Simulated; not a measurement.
## Single-point calculation of Mo₂N

Mo₂N (P-1, 6 atoms in the cell), computed with DFT PBEsol, scalar-relativistic, plane waves, PAW, no spin polarisation.

The structure derives from a Materials Project entry. It belongs to a series of runs on one base structure; here: mode 4 (139.5 1/cm) frozen in, largest displacement +0.050 A. Figures and captions count atoms from 1; the log counts them from 0 in places.

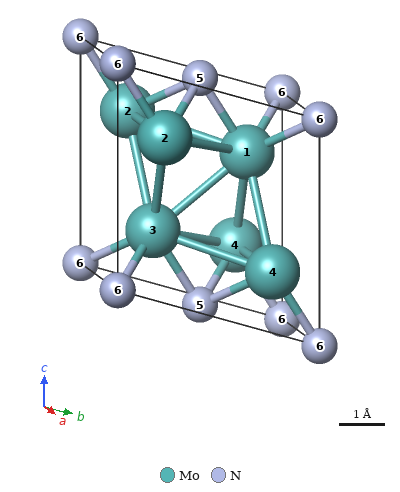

*The structure (ball-and-stick view of the cell of the calculation, seen slightly off an axis; atoms are numbered from 1 in the order of the input). An atom can appear more than once, as a periodic image.*

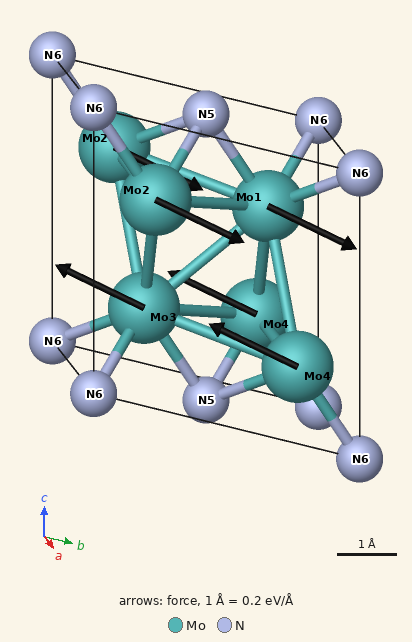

*Forces on the atoms as black arrows (ball-and-stick view of the cell of the calculation, seen slightly off an axis; atoms are numbered from 1 in the order of the input).*

The largest act on all 4 Mo atoms (0.34 eV/Å). The geometry is not a stationary point of this energy.

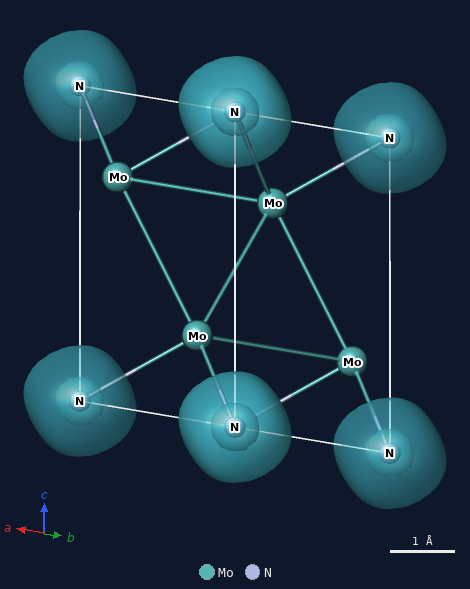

*Isosurface of the electron localisation function at 0.6 (cyan), seen along [110]. Core shells and regions of very low density are left out. Sticks mark near contacts. The outline is the calculation cell.*

Profiles from the grid: Mo–N (2.09 Å): the ELF peaks at about 0.80 in the valence shell of N, 0.6 Å from its nucleus, and drops to about 0.20 between the two atoms; a polar contact without a shared pair, in a metal. Mo–Mo (2.76 Å): the ELF is about 0.40 at the midpoint (no shared electron pair). The fields are those of the smooth PAW valence density.

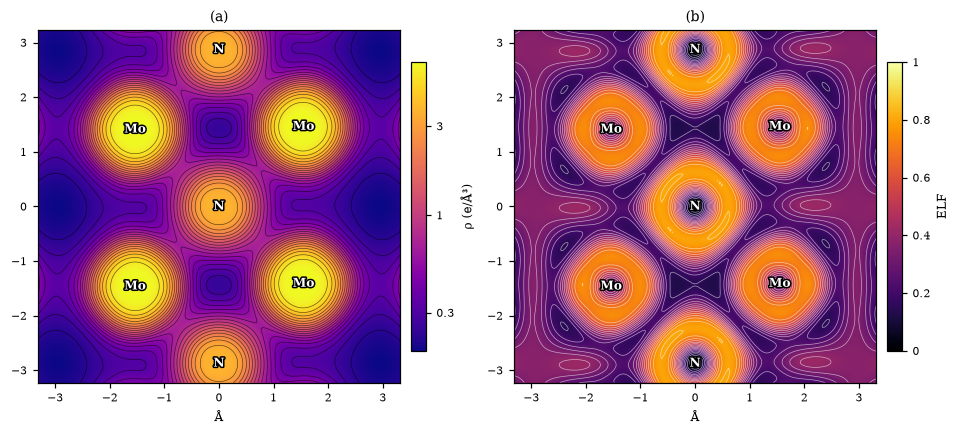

*(a) valence electron density; (b) electron localisation function on the (111) plane of the calculation cell.*

Atoms in the plane: Mo and N. Mo–N (2.09 Å): the density is about 0.73 e/Å³ at the midpoint; the ELF peaks at about 0.80 in the valence shell of N, 0.6 Å from its nucleus, and drops to about 0.20 between the two atoms; a polar contact without a shared pair, in a metal. Mo–Mo (2.87 Å): ρ at the midpoint is about 0.31 e/Å³; the ELF is about 0.25 at the midpoint (no localised pair between them). Away from the nuclei the density in this plane falls to 0.19 e/Å³ at its lowest. The strong features right at Mo lie inside the PAW spheres (semicore, d or f shells) and say nothing about bonding.

These pictures come from the run below.

## Input file
```yaml
crystal:
  lattice:
    - [-1.4370541393, 2.4890507825, 0.0]
    - [-4.3111624178, -2.4890507825, 0.0]
    - [1.4370541393, 0.8296835942, 4.9251273269]
  atoms:
    - { symbol: Mo, position: [0.4913016481, 0.7345552651, 0.7297608366] }
    - { symbol: Mo, position: [-0.0086983519, 0.2345552651, 0.7297608366] }
    - { symbol: Mo, position: [0.5086983519, 0.2654447349, 0.2702391634] }
    - { symbol: Mo, position: [0.0086983519, 0.7654447349, 0.2702391634] }
    - { symbol: "N", position: [0.5, 0.5, 0.0] }
    - { symbol: "N", position: [0.0, 0.0, 0.0] }
basis:
  ecutwfc: 420
kpoints:
  mp_grid: { grid: [16, 10, 10] }
hamiltonian:
  xc: pbesol
scf:
  occupations: { method: gaussian, width: 0.15 }
output:
  forces: true
  stress: true
  eigenvalues: true
  write_density: true
  write_potential: true
  elf: true
  volumetric_format: npy
```

Command:
```bash
dft run input.yaml --threads 2 --pin off --max-ram 5120MiB --backend cpu --events-out ev --progress --plain --runs-dir out
```

## The program's output
```
Engine: dft, x86_64-unknown-linux-gnu
Pseudopotentials: kind: paw
Pseudopotential: Mo, paw, valence charge 14, recommended cutoff 420 eV (normal), Mo.paw
Pseudopotential: N, paw, valence charge 5, recommended cutoff 420 eV (normal), N.paw
Functional definition: PBEsol
  exchange = pbesol_x
  correlation = pbesol_c
Crystal: 6 atoms, lattice volume = 70.467 Å³
Basis set: ecut = 420 eV, 1377 PW (Γ), exchange–correlation on 40×72×72 points (8 copies of the dense FFT grid, shifted against one another)
Bands: 40, of which v1, the nominal top of the filled ones, is band 33 counted from 1 (32 counted from 0)
Symmetry: 4 space group operations
Space group: P-1 (ITA 2), of the structure as read, at distance tolerance 4.1e-5 Å
k-points: 804 of 1600
Non-local potential: Mo, projectors of the file, l = 0: 3, l = 1: 2, l = 2: 2, l = 3: 1
Non-local potential: N, projectors of the file, l = 0: 2, l = 1: 2, l = 2: 1
PAW form: soft (Blöchl's): semilocal exchange-correlation on the pseudo side does not see the compensation charge
PAW frozen core: Mo, regenerated for the run's functional, and the local potential with it (the file was generated under x = pbe(κ = 0.804, μ = 0.2195149727645171), c = pbe(β = 0.06672455060314922))
PAW frozen core: N, regenerated for the run's functional, and the local potential with it (the file was generated under x = pbe(κ = 0.804, μ = 0.2195149727645171), c = pbe(β = 0.06672455060314922))
PAW one-centre angular grid: Mo, 590 points (default); XC on 64 Gauss nodes
PAW one-centre angular grid: N, 110 points (default); XC on 64 Gauss nodes
Initial density: superposition of atomic densities (neutral atoms: chi_scale 0, normalization atom), corrected by the library's trained network
Initial wavefunctions: pseudopotential atomic-orbital guess
Functional: x = pbesol(κ = 0.804, μ = 0.12345679012345678), c = pbesol(β = 0.046)
SCF iter   1: F=—  HF=-20349.130406 eV  |F-HF|=—  |Δ(HF+E_count)|=         —  Δρ=2.33e-2  dr2=4.42e-1  ethr=1.77e-3  ⟨swp⟩=5.0  Hψ=116807  notcnv=0
preconditioner: auto → Kerker (q_TF=auto, 2.699 Å⁻¹)  [metal: Δε(μ)=0.002 eV  Ē_g=7.113 eV  σ=0.150 eV  W_gap=0.01  n_scr=30 (ndim 8)  ℏωp=25.8 eV  f_vac=0.000  D(μ)=3.38/eV (n_scr^D=30)]
SCF iter   2: F=—  HF=-20349.060069 eV  |F-HF|=—  |Δ(HF+E_count)|=   7.03e-2  Δρ=8.73e-3  dr2=6.82e-2  ethr=6.70e-4  ⟨swp⟩=1.3  Hψ=38824  notcnv=0  defer=13
SCF iter   3: F=—  HF=-20349.048533 eV  |F-HF|=—  |Δ(HF+E_count)|=   1.15e-2  Δρ=2.17e-3  dr2=4.11e-3  ethr=1.03e-4  ⟨swp⟩=2.0  Hψ=42683  notcnv=0  defer=13
SCF iter   4: F=—  HF=-20349.047552 eV  |F-HF|=—  |Δ(HF+E_count)|=   9.80e-4  Δρ=3.28e-4  dr2=7.74e-5  ethr=6.22e-6  ⟨swp⟩=2.0  Hψ=42046  notcnv=0  defer=13
SCF iter   5: F=—  HF=-20349.047583 eV  |F-HF|=—  |Δ(HF+E_count)|=   3.08e-5  Δρ=6.99e-5  dr2=7.25e-6  ethr=1.17e-7  ⟨swp⟩=2.0  Hψ=43402  notcnv=0  defer=39
SCF iter   6: F=—  HF=-20349.047582 eV  |F-HF|=—  |Δ(HF+E_count)|=   1.32e-6  Δρ=1.40e-5  dr2=1.57e-7  ethr=1.10e-8  ⟨swp⟩=2.0  Hψ=43550  notcnv=0  defer=52
SCF iter   7: F=-20349.047582 eV  HF=-20349.047582 eV  |F-HF|=2.18e-9  |Δ(HF+E_count)|=   2.70e-8  Δρ=2.63e-6  dr2=4.15e-9  ethr=1.52e-10  ⟨swp⟩=12.5  Hψ=202723  notcnv=0
SCF 1 converged in 7 iterations: F = -20349.047582 eV  dr2 = 4.15e-9
  greatest PAW one-centre occupation: 0.999 electrons in one spin orbital (limit 2), on the Mo atom at site 3 (counted from 0), in its partial waves of l = 0
SCF converged after 7 iterations
Free energy (F): -20349.047582 eV
Harris-Foulkes:  -20349.047582 eV  (|F-HF|=2.18e-9)
Internal energy: -20349.008364 eV  (E = F + TS)
E sigma→0 (E₀):  -20349.027973 eV
Entropy (-TS):   -0.039217 eV (-6.536 meV/atom)
Fermi energy:    21.127701 eV
--- Per-component energies (eV) ---
  E_band       = -129.565392
  E_kinetic    = 2032.347967
  E_local      = -3296.093531  (includes V_loc(G=0)·N_el)
  E_nonlocal   = 668.481462
  E_hartree    = 1076.613929
  E_xc         = -851.351876
  E_vxc        = -1069.611366  (∫ρ·V_xc dr)
  E_paw        = -12819.674795  (= ΣΔE_a)
  E_vpaw       = -617.917797  (= ΣTr[D̂ρ^β])
  E_aug_tail   = 0.000356  (compensation charges beyond the density's cutoff)
  E_ewald      = -7160.225270
  E_core_change = 0.893395  (= ΣΔE_core)
  E_smearing   = -0.039217  (= −TS)
  E_closure    = 0.000000  (closes the sum)
  Σ components = -20349.047582   (vs F -20349.047582, Δ=0.00e0)
--- Forces (eV/Å), atoms counted from 1 ---
  atom   1  Mo    -0.34278903    -0.00360591    -0.03029478
  atom   2  Mo    -0.34278903    -0.00360591    -0.03029478
  atom   3  Mo     0.34278903     0.00360591     0.03029478
  atom   4  Mo     0.34278903     0.00360591     0.03029478
  atom   5  N      0.00000000     0.00000000     0.00000000
  atom   6  N      0.00000000     0.00000000     0.00000000
  max |Σ_I F_I| component: 0.00e0 eV/Å
--- Stress (GPa, compression-positive) ---
        0.149194       2.354635       2.558689
        2.354635       0.591481       0.047385
        2.558689       0.047385       0.397000
  P = ⅓ Tr σ = 0.3792 GPa (3.792 kbar)
--- Band table (eV; the first three rows and the last of 804) ---
  k-point 0: bands = ["-40.2540", "-40.0920", "-40.0612", "-40.0213", "-14.9634", "-14.9281", "-14.8474", "-14.1949", "-14.1449", "-13.9876", "-13.9180", "-13.9023", "-13.8683", "-13.8663", "-13.7698", "-13.7620", "4.2134", "4.9798", "12.6743", "13.2009", "14.3837", "15.4115", "15.7211", "15.8553", "16.1239", "17.1254", "18.4335", "19.3328", "19.5513", "19.6023", "20.1305", "20.8107", "21.2484", "21.4961", "21.6525", "21.9042", "22.3965", "22.7223", "23.3173", "24.2375"]
  k-point 1: bands = ["-40.2511", "-40.0949", "-40.0603", "-40.0223", "-14.9546", "-14.9051", "-14.8387", "-14.2024", "-14.1404", "-13.9997", "-13.9229", "-13.9023", "-13.8931", "-13.8639", "-13.7712", "-13.7645", "4.2336", "4.9883", "12.7257", "13.1720", "14.3234", "15.4396", "15.7378", "15.8752", "16.1866", "17.1221", "18.4669", "19.2621", "19.5788", "19.6245", "20.0070", "20.9209", "21.1321", "21.2038", "21.4421", "22.1602", "22.3447", "22.5048", "23.5376", "24.2808"]
  k-point 2: bands = ["-40.2429", "-40.1033", "-40.0575", "-40.0251", "-14.9291", "-14.8384", "-14.8171", "-14.2206", "-14.1279", "-14.0343", "-13.9683", "-13.9366", "-13.8985", "-13.8584", "-13.7747", "-13.7707", "4.2870", "5.0108", "12.8677", "13.0957", "14.1771", "15.5168", "15.7832", "15.9293", "16.3488", "17.0992", "18.4984", "19.1449", "19.6434", "19.6728", "19.7624", "20.8292", "20.8330", "21.0933", "21.1602", "21.7711", "22.4208", "22.5472", "23.7336", "24.2975"]
  k-point 803: bands = ["-40.0741", "-40.0688", "-40.0144", "-40.0100", "-14.9533", "-14.9410", "-14.8293", "-14.8044", "-14.2590", "-14.2316", "-14.1693", "-14.1543", "-13.9686", "-13.9491", "-13.9204", "-13.9128", "5.0067", "5.0358", "12.6287", "12.6486", "14.2803", "14.3332", "15.2072", "15.3218", "16.0893", "16.1216", "18.2868", "18.3546", "20.3193", "20.5196", "21.3156", "21.4886", "22.7240", "22.7634", "23.2233", "23.2644", "24.1548", "24.1855", "24.4617", "24.4625"]
```

## Summary

- outcome: converged
- space group (tolerance 0.01 Å): P-1 (2)
- electrons treated: 66
- free energy: −20349.0476 eV
- Fermi energy: 21.128 eV
- gap on the k-point mesh: none (metallic)
- pressure: 0.38 GPa
- largest force (length of the vector): 0.344 eV/Å
- hardware: 2 threads of Intel Xeon (Granite Rapids), 32 GiB of memory available, shared host
- wall time: 31 s (CPU time 62 s)
- peak memory: 1.5 GiB
